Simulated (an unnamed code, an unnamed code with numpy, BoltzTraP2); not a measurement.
# What limits the mobility in CdCl2

Aim: how strongly do carriers in CdCl2 couple to the lattice, and what mobility can be expected? The cell was relaxed beforehand at this level; its volume lies 1.2 % over that of the starting entry.

Main program and level: unnamed code; DFT PBEsol, scalar-relativistic, plane waves, PAW.

## (1) The structure

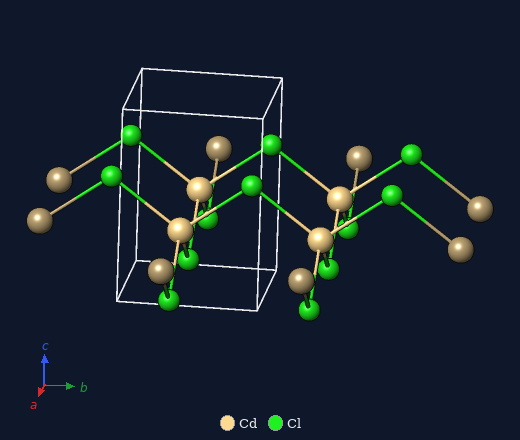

The starting structure, seen slightly off an axis (cadmium orange, chlorine green). 2×2×1 cells are drawn. Some periodic images of atoms are drawn too.

## (2) Tighter thresholds

The runs that follow take small differences, which need a base closer to rest than an ordinary relaxation gives.

Contents of input.yaml:

```yaml
crystal:
  lattice:
    - [3.9862648113, 0.0, 0.0]
    - [0.0, 3.9862648113, 0.0]
    - [0.0, 0.0, 5.6575248077]
  atoms:
    - { symbol: Cd, position: [0.5, 0.5, 0.5] }
    - { symbol: Cl, position: [0.0, 0.5, 0.2423533279] }
    - { symbol: Cl, position: [0.5, 0.0, 0.7576466721] }
kpoints:
  mp_grid: { grid: [6, 6, 4] }
hamiltonian:
  xc: pbesol
scf:
  occupations: { method: fixed }
output:
  forces: true
  stress: true
  eigenvalues: true
relax:
  adjacent_minimum: "off"
  f_tol: 0.001
  max_steps: 60
  cell: { stress_tol: 0.01 }
```

Command:

```
dft run input.yaml --threads 2 --pin off --max-ram 5120MiB --backend cpu --events-out ev --progress --plain --runs-dir out
```

Numbers of over 12 decimals in the logs are rounded to 6 here.

Output:

```text
Engine: dft, aarch64-unknown-linux-gnu
Pseudopotentials: kind: paw
Pseudopotential: Cd, paw, valence charge 20, recommended cutoff 420 eV (normal), Cd.paw
Pseudopotential: Cl, paw, valence charge 7, recommended cutoff 420 eV (normal), Cl.paw
Functional definition: PBEsol
  exchange = pbesol_x
  correlation = pbesol_c
Crystal: 3 atoms, lattice volume = 89.900 Å³
[...]
F+E_penalty+E_count = -10308.68689419 eV   max|allowed force component| = 2.680e-4 eV/Å   (the final SCF, on the basis selected at the relaxed cell)
  cell:  # Å, volume = 89.8998 Å³
    - [3.9862648113, 0.0, 0.0]
    - [0.0, 3.9862648113, 0.0]
    - [0.0, 0.0, 5.6575248077]
  atoms:
    - { symbol: Cd, position: [0.500000, 0.500000, 0.5] }
    - { symbol: Cl, position: [0.0, 0.500000, 0.2423533279] }
    - { symbol: Cl, position: [0.500000, 0.0, 0.757647] }
[key lines of the parts left out:]
SCF converged after 6 iterations
Free energy (F): -10308.686894 eV
Fermi energy:    1.894968 eV
P = ⅓ Tr σ = 0.0011 GPa (0.011 kbar)
```

Wall time 5.5 s (2 threads of Arm Neoverse V2, shared host); peak memory 0.38 GiB; 11 s of CPU time.

Little changed from the start: no atom moved by 0.005 Å and no cell edge by 0.1 %.

This step gave:

```
free energy                         : -10308.6869 eV
pressure                            : 0.001121 GPa
energy per atom                     : -3436.2290 eV
volume per atom                     : 29.97 Å³
VBM k                               : 0, 0, 0
CBM k                               : 0, 0, 0
gap on the ground-state mesh        : 3.123 eV
direct gap on the ground-state mesh : 3.123 eV
```

## (3) Effective masses

The curvature is taken from levels at small steps around each extremum, in 13 directions and at two step lengths.

input.yaml, the sections that differ from step 2:

```yaml
scf:
  occupations: { method: gaussian, width: 0.01 }
  n_extra_bands: 9
output:
  eigenvalues: true
  eigenstates:
    kpoints:
      - [0.0, 0.0, 0.0]
      - [0.00507547, 0.0, 0.0]
      - [0.0, 0.00507547, 0.0]
      - [0.0, 0.0, 0.007203384]
      - [0.003588899, 0.003588899, 0.0]
      - [0.003588899, -0.003588899, 0.0]
      - [0.003588899, 0.0, 0.005093562]
      - [0.003588899, 0.0, -0.005093562]
      [... 98 more points cut here ...]
checkpoint:
  read: start.run
  write: ck
  compress: false
  write_wavefunctions: false
  write_every: 100000
# crystal, kpoints, hamiltonian: as in step 2
# relax: removed
```

Output:

```text
Warning: checkpoint.read: basis.xc_grid differs: saved 2, current 1 (points along each axis for each point of the dense box; where the key is left out runs that use forces, runs that use the stress, dielectric runs by a finite field, finite-displacement phonons, runs of phonons.displacement_patterns under a GGA or a meta-GGA, phonons by method: dfpt, dielectric runs by the response, runs on support functions, runs on [...]
[...]
--- Band table (eV; the first three rows and the last of 30) ---
  k-point 0: bands = [... 13 lower, 0.6827, 1.7909, 1.8950, 1.8950, 5.0178, 7.8684, 10.2531, 11.4923, ... 5 higher]
  k-point 1: bands = [... 13 lower, 0.7700, 1.4412, 1.7926, 1.7926, 5.5732, 7.8904, 10.4904, 11.6144, ... 5 higher]
  k-point 2: bands = [... 13 lower, 0.8785, 1.1017, 1.6692, 1.6692, 6.2140, 7.7666, 10.9974, 11.5659, ... 5 higher]
  k-point 29: bands = [... 13 lower, 0.5192, 0.5192, 0.8181, 1.0718, 8.1380, 9.2112, 9.2112, 11.8669, ... 5 higher]
[key lines of the parts left out:]
SCF converged after 3 iterations
Free energy (F): -10308.686918 eV
Fermi energy:    3.456404 eV
```

It took 10 s on 2 threads; peak memory 0.37 GiB.

This step gave:

```yaml
gap: 3.123 eV
least_direct_gap_at_the_extrema: 3.123 eV
```

Principal masses from central differences at 0.008 and 0.03 1/Å; none where several bands meet, where no mass tensor could be fitted or where the gap at the point is too small for a parabola. Band extrema:

```
      band  point  k1  k2  k3  valleys in the zone  degeneracy  E - E_VBM (eV)  direct gap there (eV)  m1 (m_e)  m2 (m_e)  m3 (m_e)  DOS mass of one valley (m_e)  conductivity mass (m_e)  non-parabolicity (1/eV)
conduction      Γ   0   0   0                    1           1           3.123                  3.123     0.389     0.389      0.43                         0.402                    0.402                        -
   valence      Γ   0   0   0                    1           2               0                  3.123         -         -         -                             -                        -                        -
```

The refined gap is 3.123 eV, within a few meV of the value on the ground-state mesh.

## (4) Deformation potentials

Levels of different cells share no zero. Differences between bands need none; single edges are taken against the potential at the nuclei and a deep semicore band.

This step: DFT PBEsol, scalar-relativistic, plane waves, PAW (unnamed code with numpy post-processing).

Numbers from this step:

```
modulus for uniform scaling (Voigt)     : 8.6 GPa
conduction volume potential             : 0.187 eV, from the deepest semicore band
valence volume potential                : -1.084 eV, from the deepest semicore band
longitudinal constants                  : 31, 31, 3.5 GPa, along x, y and z of the run's Cartesian frame, ions relaxed
effective acoustic potentials           : 0.99, 1.27 eV, electrons and holes, as the scattering model takes them: the volume part, with a shear part where a uniaxial potential or b and d were obtained; below cubic symmetry the r.m.s. over the strain directions that were run, each counted once
bulk modulus                            : 3.5 GPa
volume deformation potential of the gap : 1.271 eV, dE_gap/dlnV
```

Central differences at +-0.005; hydro per unit volume strain; mean over a degenerate set; potential at the nuclei: smooth potential under a Gaussian of 0.2 Å, mean over atoms; neither reference gives absolute potentials. Deformation, by row:

| strain | band | point | kx (Å⁻¹) | ky (Å⁻¹) | kz (Å⁻¹) | dE/d(strain), from the electrostatic potential at the nuclei (eV) | the same from the deepest semicore band (eV) | lowest branch less the mean (eV) | highest branch less the mean (eV) |
| --- | --- | --- | --- | --- | --- | --- | --- | --- | --- |
| hydro | conduction | Γ | 0 | 0 | 0 | -0.158 | 0.187 | - | - |
| hydro | valence | Γ | 0 | 0 | 0 | -1.43 | -1.084 | 0 | 0 |
| xx | conduction | Γ | 0 | 0 | 0 | -0.822 | -0.345 | - | - |
| xx | valence | Γ | 0 | 0 | 0 | -1.627 | -1.149 | -1.016 | 1.016 |
| zz | conduction | Γ | 0 | 0 | 0 | 1.269 | 1.354 | - | - |
| zz | valence | Γ | 0 | 0 | 0 | -1.032 | -0.947 | 0 | 0 |

One per cent more volume, by uniform scaling, moves the gap of 3.12 eV by +13 meV.

## (5) Linear response at Γ

The response to fields and displacements at Γ gives ε∞, the Born charges and the optical modes.

This step: DFT PBEsol, scalar-relativistic, plane waves, PAW (unnamed code).

input.yaml, the sections that differ from step 3:

```yaml
scf:
  occupations: { method: fixed }
output:
  eigenvalues: true
phonons:
  method: dfpt
  dielectric: true
  rigid_motions: translations
# crystal, kpoints, hamiltonian: as in step 3
# checkpoint: removed
```

Output:

```text
[...]
Crystal: 3 atoms, lattice volume = 89.900 Å³
Basis set: ecut = 420 eV, 1763 PW (Γ), exchange–correlation on 54×54×80 points (8 copies of the dense FFT grid, shifted against one another)
Bands: 21, of which v1, the nominal top of the filled ones, is band 17 counted from 1 (16 counted from 0)
Symmetry: 8 space group operations
k-points: 76 of 144 (irreducible under 1 space group operation, time reversal used)
[...]
optical modes at Γ + LO–TO along q̂ = [1.0000, 0.0000, 0.0000]:
      ω (cm⁻¹)  modes    IR ((D/Å)²/amu)
[...]
optical modes at Γ + LO–TO along q̂ = [0.0000, 1.0000, 0.0000]:
      ω (cm⁻¹)  modes    IR ((D/Å)²/amu)
[...]
optical modes at Γ + LO–TO along q̂ = [0.0000, 0.0000, 1.0000]:
      ω (cm⁻¹)  modes    IR ((D/Å)²/amu)
         46.37      2             0.9912
        214.29      1             0.0000
        236.87      2             5.3852
        251.22      1             1.2804
[key lines of the parts left out:]
SCF converged after 9 iterations
Free energy (F): -10308.686894 eV
Fermi energy:    1.894968 eV
```

It took 64 s on 2 threads; peak memory 0.8 GiB.

Numbers from this step:

- point group: -42m

ε∞:

```
3.13 0.00 0.00
0.00 3.13 0.00
0.00 0.00 2.79
```

ε₀ (ions relaxed, fixed cell):

```
9.74 0.00 0.00
0.00 9.74 0.00
0.00 0.00 3.38
```

Born charge (rows field, columns displacement) (e), principal values of the symmetric part by kind of site:

```
atom  atoms with these values    low  middle   high   mean
 Cd1                        1   1.55    2.28   2.28   2.04
 Cl2                        2  -1.72   -0.78  -0.56  -1.02
```

In full for Cl2:

```
-1.72  0.00  0.00
 0.00 -0.56  0.00
 0.00  0.00 -0.78
```

Transverse modes. Lines of the infrared spectrum (strongest = 100):

| position (cm⁻¹) | label | IR intensity ((D/A)^2/amu), degenerate modes summed, relative |
| --- | --- | --- |
| 46 | E | 18 |
| 214 | A1 | 0.0 |
| 229 | B2 | 24 |
| 237 | E | 100 |

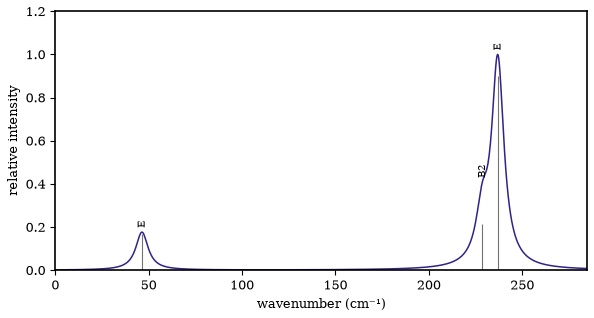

The infrared spectrum, broadened with Lorentzians of width 8 cm⁻¹; bars mark the lines.

No LO-TO term; unit eigenvectors of the mass-weighted matrix. The modes at Γ (shares of kinetic energy by element, %):

| mode | frequency (cm⁻¹) | symmetry | Cd % | Cl % |
| --- | --- | --- | --- | --- |
| 1 | 0.0 | - | 61 | 39 |
| 2 | 0.0 | - | 61 | 39 |
| 3 | 0.0 | - | 61 | 39 |
| 4 | 46.4 | E | 19 | 81 |
| 5 | 46.4 | E | 19 | 81 |
| 6 | 214.3 | A1 | 0 | 100 |
| 7 | 228.6 | B2 | 39 | 61 |
| 8 | 236.9 | E | 19 | 81 |
| 9 | 236.9 | E | 19 | 81 |

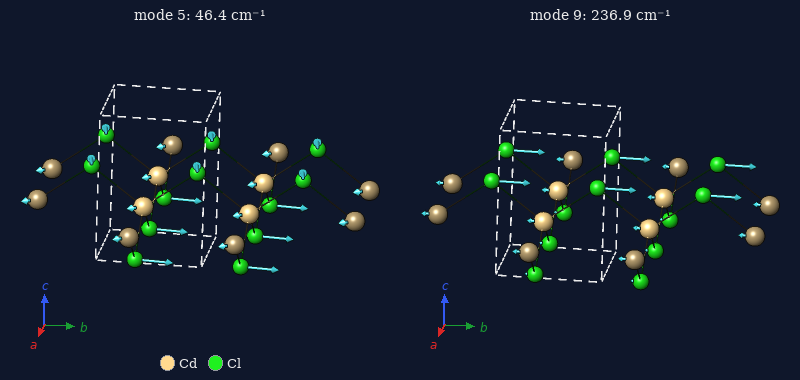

Displacement patterns of modes 5 and 9 at Γ; arrows are exaggerated. 2×2×1 cells are drawn. Some periodic images of atoms are drawn too.

The ions raise the dielectric constant from 3.02 to 7.62, as means over the axes. At Γ itself the modes leave out the LO-TO term; with it the longitudinal polar modes lie above their transverse partners.

## (6) Models fed with these numbers

The masses and dielectric data now enter closed formulas: Feynman's polaron for polar coupling, and, with the potentials and the stiffness, relaxation times for acoustic, polar and impurity scattering.

This step: DFT PBEsol, scalar-relativistic, plane waves, PAW (unnamed code with numpy post-processing).

This step gave:

```yaml
electron_hydrogenic_level: 94.2 meV, effective-mass donor or acceptor, conductivity mass and static constant
electron_bohr_radius: 10 Å
```

Parabolic valleys; elastic rates added, polar scattering with in-scattering (Rode's ladder). Electrons at 300 K, model:

```
n = N_ionised (cm^-3)  mobility (cm²/Vs)  |S| (uV/K)  conductivity (S/cm)  power factor (uW/cm K²)
              1.00e15               35.3         960              0.00565                  0.00521
              1.00e16               35.1         762               0.0562                   0.0326
              1.00e17                 34         567                0.544                    0.175
              1.00e18                 31         378                 4.97                    0.711
              1.00e19               29.2         200                 46.8                     1.87
              1.00e20               34.1          66                  547                     2.35
```

Isotropic Froehlich model, one effective LO mode; binding, v, w, mass and radius near 0 K, while the mobility takes v and w at 300 K. Polarons, by row:

```
 carrier  Froehlich alpha  alpha hw (meV)  Feynman binding energy (meV)     v     w  model mass v²/w² (band masses)  radius (Å)  Hellwarth mobility at 300 K (cm²/Vs)
electron              2.9            75.4                            79  3.36  2.52                            1.78        27.3                                  18.4
    hole             8.01             208                           254  7.72  1.38                            31.5        4.38                                 0.256
```

300 K, model. The mobility, electron, mobility by carriers:

```csv
carriers (cm^-3),"mobility, electron, mobility (cm²/Vs)"
1.0e15,35.3
1.0e16,35.1
1.0e17,34
1.0e18,31
1.0e19,29.2
1.0e20,34.1
```

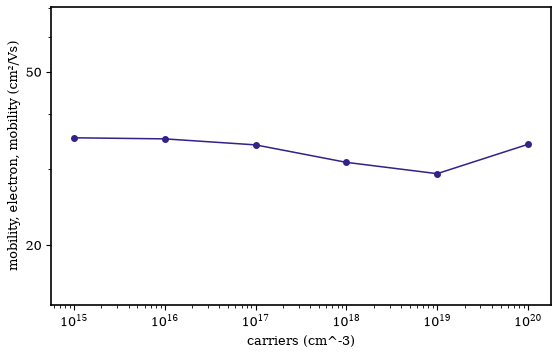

Mobility, electron, mobility, plotted against carriers.

Models at n = N_ionised = 1e16 cm^-3; no intervalley or optical deformation scattering. Electron mobility against temperature; values in cm²/Vs:

| temperature (K) | Hellwarth polaron | acoustic | polar optical | impurity | total |
| --- | --- | --- | --- | --- | --- |
| 100 | 76.4 | 69200 | 385 | 5930 | 325 |
| 150 | 36.2 | 37700 | 117 | 9380 | 111 |
| 200 | 25.6 | 24500 | 63.4 | 13100 | 61.8 |
| 300 | 18.4 | 13300 | 35.4 | 21400 | 35.1 |
| 400 | 15.6 | 8650 | 27 | 30600 | 26.9 |
| 500 | 14 | 6190 | 23 | 40400 | 22.9 |
| 700 | 12.1 | 3740 | 18.8 | 61900 | 18.7 |

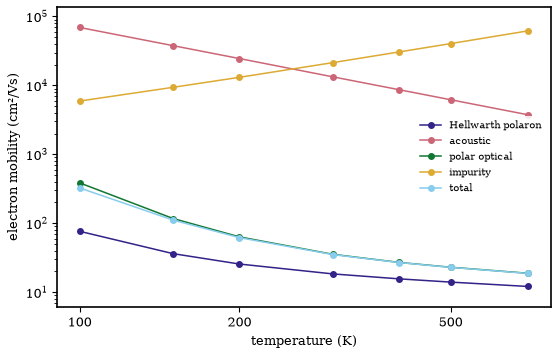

Electron mobility against temperature.

Models at n = N_ionised = 1e16 cm^-3; no intervalley or optical deformation scattering. Table of hole mobility, Hellwarth polaron by temperature:

| temperature (K) | hole mobility, Hellwarth polaron (cm²/Vs) |
| --- | --- |
| 100 | 1.65 |
| 150 | 0.549 |
| 200 | 0.336 |
| 300 | 0.256 |
| 400 | 0.254 |
| 500 | 0.263 |
| 700 | 0.28 |

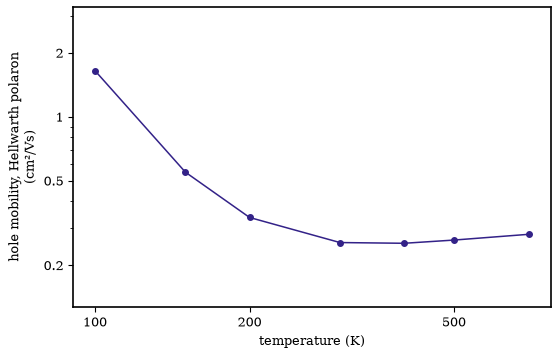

Hole mobility, Hellwarth polaron, plotted against temperature.

Formulas: α = (e²/4πε₀ħ)(1/ε∞ − 1/ε₀)√(m/2ħω) with the density-of-states mass of one valley; Feynman's variational v and w at temperature (Ōsaka), with Hellwarth's mobility on the conductivity mass; acoustic rate ∝ D² kT g(E)/C; Brooks–Herring impurities; elastic rates added at each energy, and the polar term solved with its in-scattering on Rode's ladder of energies E ± ħω; hydrogenic level 13.6 eV · m/ε₀² on the conductivity mass. The relaxation-time rows were computed again from the same inputs, since a first pass had left out the in-scattering and read low.

The models took:

| Property | Result |
| --- | --- |
| masses from | DFT PBEsol, scalar-relativistic, plane waves, PAW  |
| coupling from | DFT PBEsol, scalar-relativistic, plane waves, PAW  |
| ε∞ | 3.019  |
| ε static | 7.618  |
| LO energy | 25.98 meV, effective (Hellwarth-Biaggio B) |
| longitudinal modulus | 21.9 GPa |
| potential reference | deepest semicore band  |
| electron DOS mass | 0.402 m_e, one valley and band |
| electron conductivity mass | 0.402 m_e |
| electron valleys or bands | 1  |
| electron deformation potential | 0.99 eV (0.5 at least) |
| hole DOS mass | 3.06 m_e, one valley and band |
| hole conductivity mass | 2.54 m_e |
| hole valleys or bands | 2  |

## (7) What came out

| Quantity | Value |
| --- | --- |
| electron polaron | α = 2.9, binding 79 meV, Hellwarth mobility (polar modes) 18.4 cm²/Vs at 300 K |
| hole polaron | α = 8.01, binding 254 meV, Hellwarth mobility (polar modes) 0.256 cm²/Vs at 300 K |
| electron mobility, model, 300 K, 1e17 cm⁻³ | 34 cm²/Vs |
| electron hydrogenic level | 94.2 meV, effective-mass donor or acceptor, conductivity mass and static constant |
| electron bohr radius | 10 Å |

What this shows: The relaxation-time mobilities include in-scattering, computed again from the inputs after a first pass without it. The electron couples with intermediate strength. The hole couples strongly (α over 6): the continuum model fails near the lattice spacing, and a small polaron is likely. No relaxation-time mobility is given for the hole: its polar coupling is too strong for a scattering picture. The continuum model cannot tell whether a carrier traps itself on a few atoms, as holes do in many halides and oxides. The polaron radius of the hole lies under the size of the cell, where the continuum picture fails. Two models stand side by side: the polaron model dresses the carrier and counts polar modes alone, while the relaxation-time model keeps the bare mass and adds acoustic and impurity scattering, so their mobilities need not agree. Hellwarth's formula also reads low where kT is well under the phonon energy, by about 3kT/2ħω. For electrons at 300 K and 1e16 cm⁻³ the polar optical scattering limits the model's mobility. These are closed-form models on parabolic, isotropic bands, good for trends. They leave out intervalley, optical deformation and piezoelectric scattering, so where polar coupling is weak the mobilities can be several times too high, for holes up to ten times. Semilocal functionals usually give gaps that are too small, and light masses that are too light along with them. Spin–orbit coupling is left out, which can shift and split bands of the heavier elements.

[Launcher and loader lines and one remark on files are left out of these logs.]

[Logs are printed without paths, hosts, clocks, repeated set-up lines and the standing remarks that a program may print on its own settings, such as how far it seeks lower states.]

[Hosts, paths, dates, database ids (printed as entryN), source tags and the programs' standing remarks are cut or masked in the printed files.]
